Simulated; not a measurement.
## Run report: Al$_{2}$Ru, geometry relaxation

Al$_{2}$Ru (Fddd, 6 atoms in the cell), computed with DFT PBE, scalar-relativistic, plane waves, PAW, no spin polarisation.

The structure derives from a Materials Project entry. It belongs to a series of runs on one base structure; here: the database's cell, atoms relaxed.

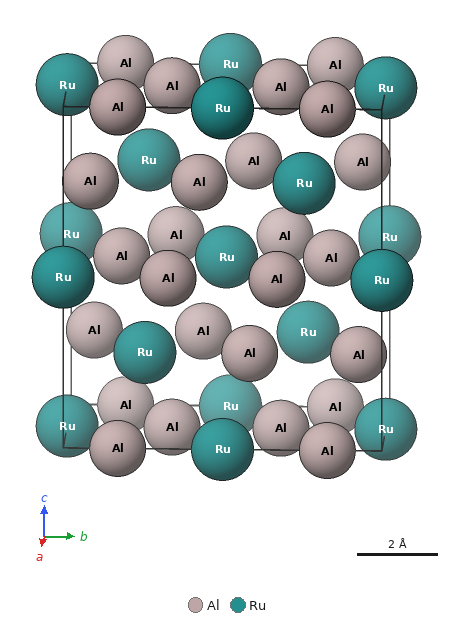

**Figure 1.** The input geometry (spheres-only view of the cell 4 times as large as that of the calculation, set on its symmetry axes, seen at an oblique angle).

**Input file**
```yaml
crystal:
  lattice:
    - [0.0, 3.9898374997, 4.3915250777]
    - [2.3524746913, 0.0, 4.3915250777]
    - [2.3524746913, 3.9898374997, 0.0]
  atoms:
    - { symbol: Al, position: [0.07906103, 0.42093897, 0.07906103] }
    - { symbol: Al, position: [0.42093897, 0.07906103, 0.42093897] }
    - { symbol: Al, position: [0.17093897, 0.82906103, 0.17093897] }
    - { symbol: Al, position: [0.82906103, 0.17093897, 0.82906103] }
    - { symbol: Ru, position: [0.75, 0.75, 0.75] }
    - { symbol: Ru, position: [0.5, 0.5, 0.5] }
basis:
  ecutwfc: 420
kpoints:
  mp_grid: { grid: [10, 10, 10] }
hamiltonian:
  xc: pbe
scf:
  occupations: { method: gaussian, width: 0.01 }
output:
  forces: true
  stress: true
  eigenvalues: true
relax:
  adjacent_minimum: "off"
  f_tol: 0.01
  max_steps: 40
```

Hardware: 1 thread of Intel Xeon (Sapphire Rapids), 64 GiB of memory available, shared host.

Launched with:
```bash
dft run input.yaml --threads 1 --pin off --max-ram 2560MiB --backend cpu --events-out ev --progress --plain --runs-dir out
```

**Log**
```
Warning: output.stress: scf.convergence.dr2_threshold = 1e-7 eV (the SCF's general default) is looser than the 6e-10 eV advised for a printed stress (1e-10 eV for each atom of the cell: 6). What an SCF threshold leaves in a stress goes as its square root, and in the free energy as the threshold itself, and one threshold admits the most on a small cell: of the crystals measured, under no hybrid functional and no lock of the moments, on runs that ended without the residual-converged pass, on stresses that held no estimate of that error, the worst erred by over 100 MPa in a component at 1e-7 eV an atom and by under 5 at 1e-10. Every solve of this run answers to scf.convergence.dr2_threshold, and the tensor of one is reported: a single SCF on the reported geometry and on this run's grids (its basis.xc_grid and basis.ecutrho_ratio typed), with scf.convergence.dr2_threshold at 6e-10 eV or tighter, prints it and tightens no other solve. Else set scf.convergence.dr2_threshold to 6e-10 eV or tighter. The threshold is an SCF's pass mark: one that does not reach it within its budget of iterations ends unconverged, or closes short of it on a stop that the run arms, and scf.convergence.dr2_threshold's page says what that costs each kind of run
Engine: dft, x86_64-unknown-linux-gnu
Pseudopotentials: kind: paw
Pseudopotential: Al, paw, valence charge 3, recommended cutoff 420 eV (normal), Al.paw
Pseudopotential: Ru, paw, valence charge 16, recommended cutoff 420 eV (normal), Ru.paw
Functional definition: PBE
  parameter kappa = 0.804
  parameter beta = 0.06672455060314922
  exchange = pbe_x(kappa = kappa, mu = beta*pi^2/3)
  correlation = pbe_c(beta = beta)
Crystal: 6 atoms, lattice volume = 82.438 Å³
Basis set: ecut = 420 eV, 1625 PW (Γ), exchange–correlation on 80×72×64 points (8 copies of the dense FFT grid, shifted against one another)
Bands: 28, of which v1, the nominal top of the filled ones, is band 22 counted from 1 (21 counted from 0)
Symmetry: 8 space group operations
Space group: Fddd (ITA 70), of the structure as read, at distance tolerance 4.4e-5 Å
k-points: 171 of 1000
Non-local potential: Al, projectors of the file, l = 0: 2, l = 1: 2, l = 2: 1
Non-local potential: Ru, projectors of the file, l = 0: 3, l = 1: 2, l = 2: 2, l = 3: 1
PAW form: soft (Blöchl's): semilocal exchange-correlation on the pseudo side does not see the compensation charge
PAW one-centre angular grid: Al, 110 points (default); XC on 64 Gauss nodes
PAW one-centre angular grid: Ru, 590 points (default); XC on 64 Gauss nodes
Initial density: superposition of atomic densities (neutral atoms: chi_scale 0, normalization atom), corrected by the library's trained network
Initial wavefunctions: pseudopotential atomic-orbital guess
Functional: x = pbe(κ = 0.804, μ = 0.2195149727645171), c = pbe(β = 0.06672455060314922)
SCF iter   1: F=—  HF=-13911.526245 eV  |F-HF|=—  |Δ(HF+E_count)|=         —  Δρ=3.78e-3  dr2=1.03e-2  ethr=1.77e-3  ⟨swp⟩=7.1  Hψ=22701  notcnv=0
preconditioner: auto → none  [insulator: Δε(μ)=0.137 eV  Ē_g=6.522 eV  σ=0.010 eV  W_gap=1.00  n_scr=16 (ndim 8)  ℏωp=21.6 eV  f_vac=0.000  D(μ)=0.00/eV (n_scr^D=0)  ε∞_Penn≈12.0]
SCF iter   2: F=—  HF=-13911.525364 eV  |F-HF|=—  |Δ(HF+E_count)|=   8.81e-4  Δρ=1.60e-3  dr2=8.99e-4  ethr=2.34e-5  ⟨swp⟩=2.3  Hψ=9408  notcnv=0  defer=250
SCF iter   3: F=—  HF=-13911.525590 eV  |F-HF|=—  |Δ(HF+E_count)|=   2.26e-4  Δρ=4.15e-4  dr2=4.42e-5  ethr=2.04e-6  ⟨swp⟩=2.4  Hψ=7729  notcnv=0  defer=250
iter 4 did not close the SCF: its close was put off for the readings that it lacked (scf_convergence_deferred on its scf_iter line)
SCF iter   4: F=-13911.525622 eV  HF=-13911.525622 eV  |F-HF|=1.77e-7  |Δ(HF+E_count)|=   3.22e-5  Δρ=2.54e-5  dr2=4.20e-7  ethr=1.01e-7  ⟨swp⟩=2.1  Hψ=7095  notcnv=0  defer=250
iter 5 did not close the SCF: its close was put off for the readings that it lacked (scf_convergence_deferred on its scf_iter line)
SCF iter   5: F=-13911.525622 eV  HF=-13911.525622 eV  |F-HF|=1.24e-9  |Δ(HF+E_count)|=   4.21e-8  Δρ=6.42e-6  dr2=1.45e-8  ethr=9.54e-10  ⟨swp⟩=2.3  Hψ=7076  notcnv=0  defer=250
SCF iter   6: F=-13911.525622 eV  HF=-13911.525622 eV  |F-HF|=3.11e-10  |Δ(HF+E_count)|=   2.49e-9  Δρ=1.16e-6  dr2=5.93e-10  ethr=3.29e-11  ⟨swp⟩=5.4  Hψ=16304  notcnv=0
SCF 1 converged in 6 iterations: F = -13911.525622 eV  dr2 = 5.93e-10
  greatest PAW one-centre occupation: 0.998 electrons in one spin orbital (limit 2), on the Ru atom at site 5 (counted from 0), in its partial waves of l = 0
relax step   1: F+E_penalty+E_count = -13911.52562223 eV  Δ(F+E_penalty+E_count) = +0.000e0 eV  max|allowed force component| = 2.832e-2 eV/Å  Δτ_max = 0.0000 Å  (6 SCF iters, dr2 threshold 2.50e-6 eV, accepted)
Initial density: handed on by an earlier stage of this run
Initial wavefunctions: those handed on with the density
iter 1 solved again at ethr=5.99e-8 eV; its pass at ethr=3.10e-3 eV (dr2=2.64e-5 eV) is discarded
SCF iter   1: F=—  HF=-13911.525792 eV  |F-HF|=—  |Δ(HF+E_count)|=         —  Δρ=1.33e-4  dr2=2.65e-5  ethr=5.99e-8  ⟨swp⟩=1.4  Hψ=14041  notcnv=0  defer=250
preconditioner: auto → none  [insulator: Δε(μ)=0.099 eV  Ē_g=6.524 eV  σ=0.010 eV  W_gap=1.00  n_scr=16 (ndim 8)  ℏωp=21.6 eV  f_vac=0.000  D(μ)=0.00/eV (n_scr^D=0)  ε∞_Penn≈12.0]
SCF iter   2: F=—  HF=-13911.525749 eV  |F-HF|=—  |Δ(HF+E_count)|=   4.27e-5  Δρ=3.76e-5  dr2=9.11e-7  ethr=5.99e-8  ⟨swp⟩=2.5  Hψ=6674  notcnv=0  defer=250
iter 3 did not close the SCF: its close was put off for the readings that it lacked (scf_convergence_deferred on its scf_iter line)
SCF iter   3: F=-13911.525749 eV  HF=-13911.525749 eV  |F-HF|=2.06e-10  |Δ(HF+E_count)|=   1.14e-7  Δρ=1.11e-5  dr2=4.93e-8  ethr=2.07e-9  ⟨swp⟩=2.3  Hψ=6745  notcnv=0  defer=250
iter 4 did not close the SCF: its close was put off for the readings that it lacked (scf_convergence_deferred on its scf_iter line)
SCF iter   4: F=-13911.525749 eV  HF=-13911.525749 eV  |F-HF|=4.09e-10  |Δ(HF+E_count)|=   4.73e-9  Δρ=9.57e-7  dr2=6.18e-10  ethr=1.12e-10  ⟨swp⟩=1.3  Hψ=5032  notcnv=0  defer=250
iter 5 did not close the SCF: its close was put off for the readings that it lacked (scf_convergence_deferred on its scf_iter line)
SCF iter   5: F=-13911.525749 eV  HF=-13911.525749 eV  |F-HF|=3.64e-12  |Δ(HF+E_count)|=  8.19e-11  Δρ=2.03e-7  dr2=1.37e-11  ethr=1.40e-12  ⟨swp⟩=2.1  Hψ=8232  notcnv=0  defer=250
SCF iter   6: F=-13911.525749 eV  HF=-13911.525749 eV  |F-HF|=1.82e-12  |Δ(HF+E_count)|=  5.46e-12  Δρ=4.30e-8  dr2=4.82e-13  ethr=1.00e-12  ⟨swp⟩=4.5  Hψ=12469  notcnv=0
SCF 2 converged in 6 iterations: F = -13911.525749 eV  dr2 = 4.82e-13
relax step   2: F+E_penalty+E_count = -13911.52574901 eV  Δ(F+E_penalty+E_count) = -1.268e-4 eV  max|allowed force component| = 5.811e-3 eV/Å  Δτ_max = 0.0019 Å  (6 SCF iters, accepted)
```

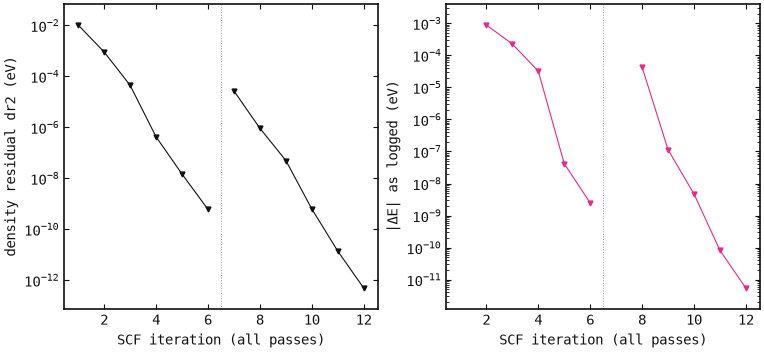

**Figure 2.** Convergence of the self-consistent field: density residual dr2 and size of the energy change against the SCF iteration. The dotted lines part the SCF passes of the relaxation: geometry steps, rejected trials and re-solves on a re-selected basis. The passes take 6 and 6 iterations.

```
SCF converged after 6 iterations
Free energy (F): -13911.525749 eV
Harris-Foulkes:  -13911.525749 eV  (|F-HF|=1.82e-12)
Internal energy: -13911.525749 eV  (E = F + TS)
E sigma→0 (E₀):  -13911.525749 eV
Fermi energy:    14.225858 eV
--- Per-component energies (eV) ---
  E_band       = -286.790160
  E_kinetic    = 1133.750478
  E_local      = -4203.274531  (includes V_loc(G=0)·N_el)
  E_nonlocal   = 728.924136
  E_hartree    = 1558.036989
  E_xc         = -545.798964
  E_vxc        = -601.811273  (∫ρ·V_xc dr)
  E_paw        = -8793.070997  (= ΣΔE_a)
  E_vpaw       = -460.452563  (= ΣTr[D̂ρ^β])
  E_aug_tail   = -0.000366  (compensation charges beyond the density's cutoff)
  E_ewald      = -3790.092493
  E_smearing   = -0.000000  (= −TS)
  E_closure    = 0.000000  (closes the sum)
  Σ components = -13911.525749   (vs F -13911.525749, Δ=0.00e0)
--- Forces (eV/Å), atoms counted from 1 ---
  atom   1  Al     0.00000000     0.00581109     0.00000000
  atom   2  Al     0.00000000    -0.00581109     0.00000000
  atom   3  Al     0.00000000    -0.00581109     0.00000000
  atom   4  Al     0.00000000     0.00581109     0.00000000
  atom   5  Ru    -0.00000000     0.00000000     0.00000000
  atom   6  Ru     0.00000000     0.00000000     0.00000000
  max |Σ_I F_I| component: 0.00e0 eV/Å
--- Stress (GPa, compression-positive) ---
        3.748511       0.000000       0.000000
        0.000000       4.010330       0.000000
        0.000000       0.000000       3.793782
  P = ⅓ Tr σ = 3.8509 GPa (38.509 kbar)
--- Band table (eV; the first three rows and the last of 171) ---
  k-point 0: bands = ["-58.3892", "-58.3766", "-28.5261", "-28.4423", "-28.4409", "-28.3911", "-28.3797", "-28.3753", "3.1424", "7.9599", "9.5177", "9.5607", "10.0593", "10.5339", "10.7333", "10.7846", "10.9118", "11.2446", "12.1877", "12.9368", "12.9788", "14.1780", "15.8720", "16.4645", "16.5390", "16.7746", "16.9558", "17.6105"]
  k-point 1: bands = ["-58.3890", "-58.3769", "-28.5251", "-28.4493", "-28.4350", "-28.3915", "-28.3798", "-28.3752", "3.2606", "7.9630", "9.1416", "9.5855", "9.7982", "10.7254", "10.7856", "10.9338", "11.1056", "11.2947", "12.1004", "12.8686", "12.9808", "13.6763", "15.7557", "15.9501", "16.4584", "16.6964", "16.9488", "17.8899"]
  k-point 2: bands = ["-58.3883", "-58.3775", "-28.5223", "-28.4574", "-28.4301", "-28.3922", "-28.3803", "-28.3749", "3.6101", "7.9234", "8.5375", "9.3389", "9.7947", "10.6397", "10.7374", "11.1108", "11.2922", "11.7870", "12.0295", "12.6184", "12.8247", "13.0430", "15.0786", "15.8064", "16.3196", "16.4325", "17.4526", "18.1716"]
  k-point 170: bands = ["-58.3829", "-58.3829", "-28.4849", "-28.4849", "-28.4249", "-28.4249", "-28.3696", "-28.3696", "5.0678", "5.0678", "9.0154", "9.0154", "10.4467", "10.4467", "10.7095", "10.7095", "11.8460", "11.8460", "12.5985", "12.5985", "12.8479", "12.8479", "16.4256", "16.4256", "16.6575", "16.6575", "17.8140", "17.8140"]
--- Relaxed structure (2 steps of the walk, 2 accepted, 0 SCFs on fresh bases) ---
  F+E_penalty+E_count = -13911.52574901 eV   max|allowed force component| = 5.811e-3 eV/Å
  atoms:
    - { symbol: Al, position: [0.07929367377114938, 0.4207063262288506, 0.07929367377114938] }
    - { symbol: Al, position: [0.4207063262288506, 0.07929367377114938, 0.4207063262288506] }
    - { symbol: Al, position: [0.17070632622885057, 0.8292936737711494, 0.17070632622885062] }
    - { symbol: Al, position: [0.8292936737711493, 0.17070632622885074, 0.8292936737711494] }
    - { symbol: Ru, position: [0.75, 0.75, 0.75] }
    - { symbol: Ru, position: [0.5, 0.5, 0.5] }
```

**Trajectory as extended XYZ (Å, eV, eV/Å), 2 frames, from step=1 to step=2**
```
6
Lattice="0.0000 3.9898 4.3915 2.3525 0.0000 4.3915 2.3525 3.9898 0.0000" Properties=species:S:1:pos:R:3:forces:R:3 step=1 energy=-13911.52562
Al    1.1762    0.6309    2.1958    0.0000   0.0283   0.0000
Al    1.1762    3.3590    2.1958    0.0000  -0.0283   0.0000
Al    2.3525    1.3640    4.3915    0.0000  -0.0283   0.0000
Al    2.3525    6.6156    4.3915    0.0000   0.0283   0.0000
Ru    3.5287    5.9848    6.5873    0.0000   0.0000   0.0000
Ru    2.3525    3.9898    4.3915    0.0000   0.0000   0.0000
6
Lattice="0.0000 3.9898 4.3915 2.3525 0.0000 4.3915 2.3525 3.9898 0.0000" Properties=species:S:1:pos:R:3:forces:R:3 step=2 energy=-13911.52575
Al    1.1762    0.6327    2.1958    0.0000   0.0058   0.0000
Al    1.1762    3.3571    2.1958    0.0000  -0.0058   0.0000
Al    2.3525    1.3622    4.3915    0.0000  -0.0058   0.0000
Al    2.3525    6.6175    4.3915    0.0000   0.0058   0.0000
Ru    3.5287    5.9848    6.5873    0.0000   0.0000   0.0000
Ru    2.3525    3.9898    4.3915    0.0000   0.0000   0.0000
```

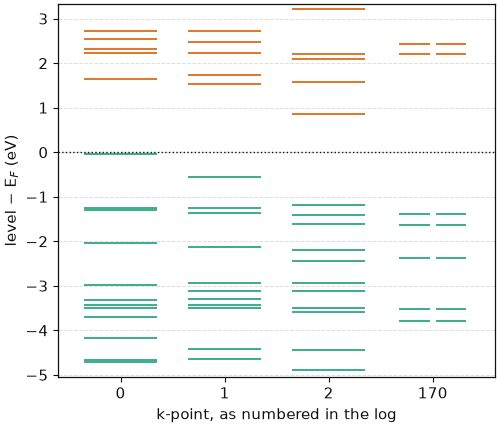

**Figure 3.** Kohn–Sham levels near the Fermi level (dotted) at the few k-points that the log prints; levels within 0.02 eV of each other stand side by side. Among these points the highest filled and lowest empty levels are 0.90 eV apart; the gap on the full mesh, 0.10 eV, has an edge at a point that isn't printed.

**Summary**

```csv
quantity,value
outcome,converged
space group (tolerance 0.01 Å),Fddd (70)
electrons treated,44
free energy,−13911.5257 eV
Fermi energy,14.226 eV
gap on the k-point mesh,0.10 eV
pressure,3.85 GPa
final volume,82.44 Å³
largest force (length of the vector) at the end,0.006 eV/Å
final cell,"a = 5.933 Å, b = 4.982 Å, c = 4.632 Å, α = 76.12°, β = 54.60°, γ = 49.27°"
wall time,36 s
peak memory,0.64 GiB
```

**Notes**

The program warns: the SCF threshold is looser than advised for the printed stress.
